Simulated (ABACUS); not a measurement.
# Band-structure run of Sb

- system: Sb (P-1, 1 atom in the cell)
- method: Kohn-Sham DFT of a periodic cell, LDA, SG15 ONCV 1.2 PBE, no spin polarisation (ABACUS 3.10.1)

The structure derives from a Materials Project entry. It belongs to a series of runs on one base structure; here: bands on the converged density.

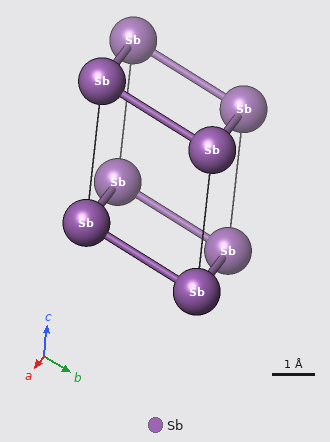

The input geometry (ball-and-stick view of the reduced cell, seen slightly off an axis). An atom can appear more than once, as a periodic image. Near neighbours in the periodic cell (some may lie outside the picture): Sb has 4 Sb at 3.14 to 3.16 Å.

**Input**
```
INPUT_PARAMETERS
suffix              Sb
calculation         nscf
basis_type          pw
pseudo_dir          ./
symmetry            -1
dft_functional      pz
ecutwfc             81.0
pseudo_rcut         7
nspin               1
nbands              18
ks_solver           dav
smearing_method     fd
smearing_sigma      0.00367493
scf_thr             1e-08
scf_nmax            100
mixing_type         broyden
mixing_beta         0.7
init_chg            file
pw_diag_thr         1e-07
out_band            1
kpar                4
```

**File STRU**
```
ATOMIC_SPECIES
Sb 121.7600 Sb_ONCV_PBE-1.2.upf

LATTICE_CONSTANT
1.8897261246

LATTICE_VECTORS
-1.5948718800 1.5512544700 2.7276667100
1.5472171300 -1.5649253900 2.7079107700
1.6154168300 1.5854703400 -2.7356140700

ATOMIC_POSITIONS
Direct

Sb
0.0
1
0.0000000000 0.0000000000 0.0000000000 1 1 1
```

**File KPT**
```
K_POINTS
11
Line
0.50000000 0.00000000 0.00000000 10 // X
0.00000000 0.00000000 0.00000000 10 // G
-0.50000000 0.00000000 0.50000000 1 // Y
0.00000000 0.00000000 0.50000000 10 // L
0.00000000 0.00000000 0.00000000 10 // G
0.00000000 -0.50000000 0.00000000 1 // Z
0.50000000 -0.50000000 0.00000000 10 // N
0.00000000 0.00000000 0.00000000 10 // G
-0.50000000 -0.50000000 0.50000000 1 // M
0.00000000 -0.50000000 0.50000000 10 // R
0.00000000 0.00000000 0.00000000 1 // G
```

Hardware: 4 threads of Intel Xeon (Granite Rapids), 32 GiB of memory available, shared host.

Run as:
```bash
OMP_NUM_THREADS=1 mpirun -np 4 abacus > log
```

**Log**
```
ABACUS v3.10.1

               Atomic-orbital Based Ab-initio Computation at UStc

 ------------------------------------------------------------------------------------

 READING GENERAL INFORMATION
                           global_out_dir = OUT.Sb/
                           global_in_card = INPUT
                               pseudo_dir = ./
                              orbital_dir =
                                    DSIZE = 4
                                    GSIZE = 1

 READING UNITCELL INFORMATION
                                    ntype = 1
                  lattice constant (Bohr) = 1.88973
              lattice constant (Angstrom) = 1

 READING ATOM TYPE 1
                               atom label = Sb
                      L=0, number of zeta = 1
                      L=1, number of zeta = 1
                      L=2, number of zeta = 1
             number of atom for this type = 1

                        TOTAL ATOM NUMBER = 1
DIRECT COORDINATES
    atom                   x                   y                   z     mag                  vx                  vy                  vz
taud_Sb1            0.0000000000        0.0000000000        0.0000000000  0.0000        0.0000000000        0.0000000000        0.0000000000

                          Volume (Bohr^3) = 181.921
                             Volume (A^3) = 26.9579

 Lattice vectors: (Cartesian coordinate: in unit of a_0)
             -1.59487            +1.55125            +2.72767
             +1.54722            -1.56493            +2.70791
             +1.61542            +1.58547            -2.73561
 Reciprocal vectors: (Cartesian coordinate: in unit of 2 pi/a_0)
         -0.000455535           +0.319275           +0.184772
            +0.317838         -0.00160861           +0.186756
            +0.314166           +0.316755         +0.00355101
 The esolver type has been set to : ksdft_pw

                PAO radial cut off (Bohr) = 7

 Read in pseudopotential file is Sb_ONCV_PBE-1.2.upf
                     pseudopotential type = NC
          exchange-correlation functional = PBE
                 nonlocal core correction = 0
                        valence electrons = 15
                                     lmax = 2
                           number of zeta = 0
                     number of projectors = 6
                           L of projector = 0
                           L of projector = 0
                           L of projector = 1
                           L of projector = 1
                           L of projector = 2
                           L of projector = 2
 XC functional updated to : pz
          exchange-correlation functional = PZ
     initial pseudo atomic orbital number = 0

 SETUP THE ELECTRONS NUMBER
            electron number of element Sb = 15
      total electron number of element Sb = 15
            AUTOSET number of electrons:  = 15
                           occupied bands = 8
                                   NBANDS = 18
                                   NLOCAL = 9

%%%%%%%%%%%%%%%%%%%%%%%%%%%%%%%%%%%%%%%%%%%%%%%%%%%%%%%%%%%%%%%%%%%%%%%%%%%%%%%%%%%%%%%%%%%%%%%%%%%%%%%%%%
 Warning: the number of valence electrons in pseudopotential > 5 for Sb: [Kr] 4d10 5s2 5p3
 Pseudopotentials with additional electrons can yield (more) accurate outcomes, but may be less efficient.
 If you're confident that your chosen pseudopotential is appropriate, you can safely ignore this warning.
%%%%%%%%%%%%%%%%%%%%%%%%%%%%%%%%%%%%%%%%%%%%%%%%%%%%%%%%%%%%%%%%%%%%%%%%%%%%%%%%%%%%%%%%%%%%%%%%%%%%%%%%%%

 SETUP THE PLANE WAVE BASIS
 energy cutoff for charge/potential (unit:Ry) = 324
            fft grid for charge/potential = [ 40, 40, 40 ]
                        fft grid division = [ 1, 1, 1 ]
        big fft grid for charge/potential = [ 40, 40, 40 ]
                                     nbxx = 64000
                                     nrxx = 64000

 SETUP PLANE WAVES FOR CHARGE/POTENTIAL
                    number of plane waves = 17865
                         number of sticks = 1099

 PARALLEL PW FOR CHARGE/POTENTIAL
     PROC   COLUMNS(POT)             PW
        1           1099          17865
 --------------- sum -------------------
        1           1099          17865
                            number of |g| = 8933
                                  max |g| = 29.3072
                                  min |g| = 0

----------- Double Check Mixing Parameters Begin ------------
mixing_type: broyden
mixing_beta: 0.7
mixing_gg0: 1
mixing_gg0_min: 0.1
mixing_ndim: 8
----------- Double Check Mixing Parameters End ------------

 SETUP K-POINTS
                                    nspin = 1
                                   nkstot = 74
K-POINTS DIRECT COORDINATES
 KPOINTS    DIRECT_X    DIRECT_Y    DIRECT_Z  WEIGHT
       1  0.50000000  0.00000000  0.00000000  1.0000
       2  0.45000000  0.00000000  0.00000000  1.0000
       3  0.40000000  0.00000000  0.00000000  1.0000
       4  0.35000000  0.00000000  0.00000000  1.0000
       5  0.30000000  0.00000000  0.00000000  1.0000
       6  0.25000000  0.00000000  0.00000000  1.0000
       7  0.20000000  0.00000000  0.00000000  1.0000
       8  0.15000000  0.00000000  0.00000000  1.0000
       9  0.10000000  0.00000000  0.00000000  1.0000
      10  0.05000000  0.00000000  0.00000000  1.0000
      11  0.00000000  0.00000000  0.00000000  1.0000
      12 -0.05000000  0.00000000  0.05000000  1.0000
      13 -0.10000000  0.00000000  0.10000000  1.0000
      14 -0.15000000  0.00000000  0.15000000  1.0000
      15 -0.20000000  0.00000000  0.20000000  1.0000
      16 -0.25000000  0.00000000  0.25000000  1.0000
      17 -0.30000000  0.00000000  0.30000000  1.0000
      18 -0.35000000  0.00000000  0.35000000  1.0000
      19 -0.40000000  0.00000000  0.40000000  1.0000
      20 -0.45000000  0.00000000  0.45000000  1.0000
      21 -0.50000000  0.00000000  0.50000000  1.0000
      22  0.00000000  0.00000000  0.50000000  1.0000
      23  0.00000000  0.00000000  0.45000000  1.0000
      24  0.00000000  0.00000000  0.40000000  1.0000
      25  0.00000000  0.00000000  0.35000000  1.0000
      26  0.00000000  0.00000000  0.30000000  1.0000
      27  0.00000000  0.00000000  0.25000000  1.0000
      28  0.00000000  0.00000000  0.20000000  1.0000
      29  0.00000000  0.00000000  0.15000000  1.0000
      30  0.00000000  0.00000000  0.10000000  1.0000
[... 44 further k points ...]

           k-point number in this process = 19
       minimum distributed K point number = 18

[... K-POINTS CARTESIAN COORDINATES: 19 rows ...]

[... K-POINTS DIRECT COORDINATES: 19 rows ...]

 SETUP PLANE WAVES FOR WAVE FUNCTIONS
     energy cutoff for wavefunc (unit:Ry) = 81
              fft grid for wave functions = [ 40, 40, 40 ]
                    number of plane waves = 2737
                         number of sticks = 315

 PARALLEL PW FOR WAVE FUNCTIONS
     PROC   COLUMNS(POT)             PW
        1            315           2737
 --------------- sum -------------------
        1            315           2737

 SETUP NONLOCAL PSEUDOPOTENTIALS IN PLANE WAVE BASIS
 Sb non-local projectors:
 projector 1 L=0
 projector 2 L=0
 projector 3 L=1
 projector 4 L=1
 projector 5 L=2
 projector 6 L=2
      TOTAL NUMBER OF NONLOCAL PROJECTORS = 18

 Init Non-Local PseudoPotential table :
 Init Non-Local-Pseudopotential done.

                                     npwx = 2259

 -------------------------------------------
 NONSELF-CONSISTENT
 -------------------------------------------
                                 init_chg = file
 try to read charge from file
 Read in the charge density: OUT.Sb//Sb-CHARGE-DENSITY.restart

 PW ALGORITHM --------------- ION=   1  ELEC=   1--------------------------------
 k(1/74) Iter steps (avg)=19 threshold=1e-07
 k(2/74) Iter steps (avg)=19 threshold=1e-07
 k(3/74) Iter steps (avg)=18 threshold=1e-07
 k(4/74) Iter steps (avg)=19 threshold=1e-07
 k(5/74) Iter steps (avg)=20 threshold=1e-07
 k(6/74) Iter steps (avg)=14 threshold=1e-07
 k(7/74) Iter steps (avg)=12 threshold=1e-07
 k(8/74) Iter steps (avg)=11 threshold=1e-07
 k(9/74) Iter steps (avg)=11 threshold=1e-07
 k(10/74) Iter steps (avg)=11 threshold=1e-07
 k(11/74) Iter steps (avg)=12 threshold=1e-07
 k(12/74) Iter steps (avg)=12 threshold=1e-07
 k(13/74) Iter steps (avg)=11 threshold=1e-07
 k(14/74) Iter steps (avg)=11 threshold=1e-07
 k(15/74) Iter steps (avg)=11 threshold=1e-07
 k(16/74) Iter steps (avg)=12 threshold=1e-07
 k(17/74) Iter steps (avg)=15 threshold=1e-07
 k(18/74) Iter steps (avg)=23 threshold=1e-07
 k(19/74) Iter steps (avg)=18 threshold=1e-07
[... levels at 19 k points of this process ...]

 Density error is 0.00000000000
                          Error Threshold = 1.00000000000e-07
----------------------------------------------------------
     Energy           Rydberg                 eV
----------------------------------------------------------
 E_KohnSham     -140.5277210961      -1911.9777338613
 E_KS(sigma->0) -140.5274959480      -1911.9746705646
 E_Harris       -140.5277210961      -1911.9777338613
 E_band         -7.4977525536        -102.0121569234
 E_one_elec     -33.7523886002       -459.2248060726
 E_Hartree      23.3623957954        317.8617017481
 E_xc           -15.6254236457       -212.5947952450
 E_Ewald        -114.5118543494      -1558.0137076984
 E_entropy(-TS) -0.0004502961        -0.0061265934
 E_descf        0.0000000000         0.0000000000
 E_exx          0.0000000000         0.0000000000
 E_Fermi        1.2323355452         16.7667852633
----------------------------------------------------------

 charge density convergence is achieved
 final etot is -1911.9777339 eV
 EFERMI = 16.766785263 eV

 STATE ENERGY(eV) AND OCCUPATIONS    NSPIN == 1
 1/19 kpoint (Cartesian) = -0.00022777 0.15964 0.092386 (2228 pws)
       1       -14.9286      0.0270270
       2       -14.8965      0.0270270
       3       -14.8571      0.0270270
       4       -14.8243      0.0270270
       5       -14.7957      0.0270270
       6        4.90446      0.0270270
       7        8.11737      0.0270270
       8        15.5944      0.0270270
       9        19.1964    2.13191e-23
      10        20.1273    1.74771e-31
      11        24.4215    8.78092e-69
      12        24.7102    2.72876e-71
      13        25.3085    1.73421e-76
      14        32.0447        0.00000
      15        32.7748        0.00000
      16        33.8683        0.00000
      17        35.8103        0.00000
      18        37.0578        0.00000

 2/19 kpoint (Cartesian) = -0.00020499 0.14367 0.083147 (2233 pws)
       1       -14.9283      0.0270270
       2       -14.8962      0.0270270
       3       -14.8566      0.0270270
       4       -14.8247      0.0270270
       5       -14.7992      0.0270270
       6        4.63186      0.0270270
       7        8.49185      0.0270270
       8        15.6454      0.0270270
       9        19.1865    2.59894e-23
      10        20.1724    7.09734e-32
      11        24.2025    7.01643e-67
      12        24.9559    2.00542e-73
      13        25.4647    7.63477e-78
      14        31.5189        0.00000
      15        31.9884        0.00000
      16        34.8014        0.00000
      17        35.9981        0.00000
      18        36.4153        0.00000

 3/19 kpoint (Cartesian) = -0.00018221 0.12771 0.073909 (2243 pws)
       1       -14.9276      0.0270270
       2       -14.8954      0.0270270
       3       -14.8553      0.0270270
       4       -14.8258      0.0270270
       5       -14.8091      0.0270270
       6        4.04127      0.0270270
       7        9.38688      0.0270270
       8        15.7969      0.0270270
       9        19.1612    4.30637e-23
      10        20.3080    4.71648e-33
      11        23.9443    1.22593e-64
      12        25.3274    1.18814e-76
      13        25.8891    1.57098e-81
      14        30.4757        0.00000
      15        30.9052        0.00000
      16        34.6879        0.00000
      17        35.3722        0.00000
      18        36.2341        0.00000

 4/19 kpoint (Cartesian) = -0.00015944 0.11175 0.064670 (2244 pws)
       1       -14.9269      0.0270270
       2       -14.8940      0.0270270
       3       -14.8542      0.0270270
       4       -14.8276      0.0270270
       5       -14.8233      0.0270270
       6        3.38868      0.0270270
       7        10.5425      0.0270270
       8        16.0444      0.0270270
       9        19.1316    7.78921e-23
      10        20.5352    5.00796e-35
      11        23.7573    5.16754e-63
      12        25.7874    1.20169e-80
      13        26.4733    1.32491e-86
      14        29.4000        0.00000
      15        29.8316        0.00000
      16        33.1869        0.00000
      17        33.8629        0.00000
      18        37.7689        0.00000

 5/19 kpoint (Cartesian) = -0.00013666 0.095782 0.055432 (2241 pws)
       1       -14.9266      0.0270270
       2       -14.8922      0.0270270
       3       -14.8547      0.0270270
       4       -14.8435      0.0270270
       5       -14.8251      0.0270270
       6        2.77469      0.0270270
       7        11.8506      0.0270270
       8        16.3796      0.0270153
       9        19.1098    1.20392e-22
      10        20.8563    8.14334e-38
      11        23.6536    4.10976e-62
      12        26.3131    3.26247e-85
      13        27.1272        0.00000
      14        28.4046        0.00000
      15        28.8832        0.00000
      16        31.7369        0.00000
      17        32.3861        0.00000
      18        37.7043        0.00000

 6/19 kpoint (Cartesian) = -0.00011388 0.079819 0.046193 (2250 pws)
       1       -14.9276      0.0270270
       2       -14.8913      0.0270270
       3       -14.8626      0.0270270
       4       -14.8564      0.0270270
       5       -14.8222      0.0270270
       6        2.23558      0.0270270
       7        13.2616      0.0270270
       8        16.7896      0.0104811
       9        19.1049    1.32910e-22
      10        21.2745    1.89794e-41
      11        23.6365    5.78884e-62
      12        26.6469    4.11401e-88
      13        27.4871        0.00000
      14        27.7094        0.00000
      15        28.4270        0.00000
      16        30.3809        0.00000
      17        31.0785        0.00000
      18        35.3605        0.00000

[... levels at 13 further k points ...]

 --------------------------------------------
 !FINAL_ETOT_IS -1911.977733861338 eV
 --------------------------------------------

 Output bands in file: OUT.Sb/BANDS_1.dat
```

**Standard output**
```
ABACUS v3.10.1

4,Local thread limit: 192
               Atomic-orbital Based Ab-initio Computation at UStc

 dft_functional readin is: pz
 dft_functional in pseudopot file is: PBE
 Please make sure this is what you need

%%%%%%%%%%%%%%%%%%%%%%%%%%%%%%%%%%%%%%%%%%%%%%%%%%%%%%%%%%%%%%%%%%%%%%%%%%%%%%%%%%%%%%%%%%%%%%%%%%%%%%%%%
 Warning: the number of valence electrons in pseudopotential > 5 for Sb: [Kr] 4d10 5s2 5p3
 Pseudopotentials with additional electrons can yield (more) accurate outcomes, but may be less efficient.
 If you're confident that your chosen pseudopotential is appropriate, you can safely ignore this warning.
%%%%%%%%%%%%%%%%%%%%%%%%%%%%%%%%%%%%%%%%%%%%%%%%%%%%%%%%%%%%%%%%%%%%%%%%%%%%%%%%%%%%%%%%%%%%%%%%%%%%%%%%%

 UNIFORM GRID DIM        : 40 * 40 * 40
 UNIFORM GRID DIM(BIG)   : 40 * 40 * 40
 ---------------------------------------------------------
 ---------------------------------------------------------
 SPIN    KPOINTS         PROCESSORS  THREADS
 1       74              4           4
 ---------------------------------------------------------
 Use plane wave basis
 ---------------------------------------------------------
 ELEMENT NATOM       XC
 Sb      1
 ---------------------------------------------------------
 Initial plane wave basis and FFT box
 ---------------------------------------------------------
 -------------------------------------------
 NONSELF-CONSISTENT :
 -------------------------------------------
 START CHARGE      : file
 ITER       ETOT/eV          EDIFF/eV         DRHO     TIME/s
 DA1     -1.91197773e+03   0.00000000e+00   0.0000e+00   4.45
```

**Summary**

```json
{"quantity": "outcome", "value": "converged"}
{"quantity": "space group (tolerance 0.01 Å)", "value": "P-1 (2)"}
{"quantity": "electrons treated", "value": "15"}
{"quantity": "wall time", "value": "4.9 s (CPU time 19 s)"}
{"quantity": "peak memory", "value": "0.36 GiB"}
```
